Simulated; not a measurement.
# Which axis? Three views of MgSiP₂

MgSiP₂ (space group I4̄2d, No. 122), a = 5.709 Å and c = 9.879 Å. The picture shows the structure after relaxing cell and atoms with PBEsol with D3(BJ) dispersion.

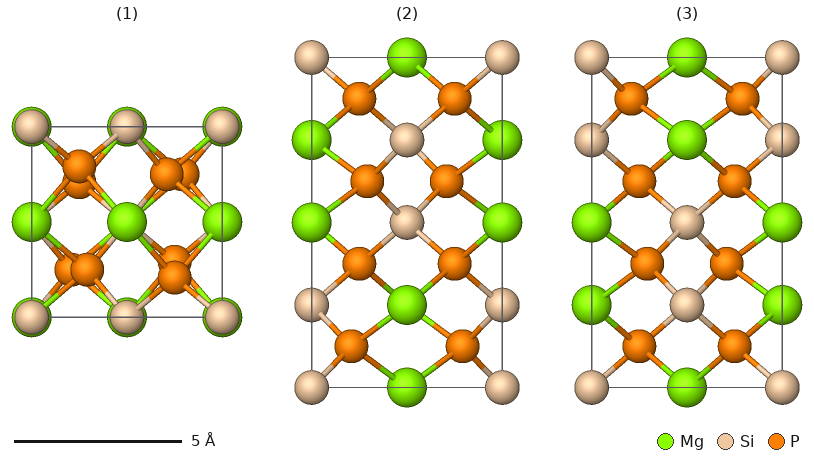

## Read from the plot

1. Which panel looks down c?

## Answers

1. Panel (1). Down c the outline of a tetragonal cell is a square, 5.71 Å on a side. The other two show rectangles of 5.71 by 9.88 Å.

Atoms that lie behind one another merge in such a view: the 31 balls drawn show at 23 places down a, 23 places down b and 17 places down c.

Cost of the run (cell relaxation, PBEsol+D3(BJ), MgSiP2, 8 atoms, k-mesh 6×6×6, cutoff 420 eV): 36 s of wall time on 4 threads of Arm Neoverse V1, shared host.
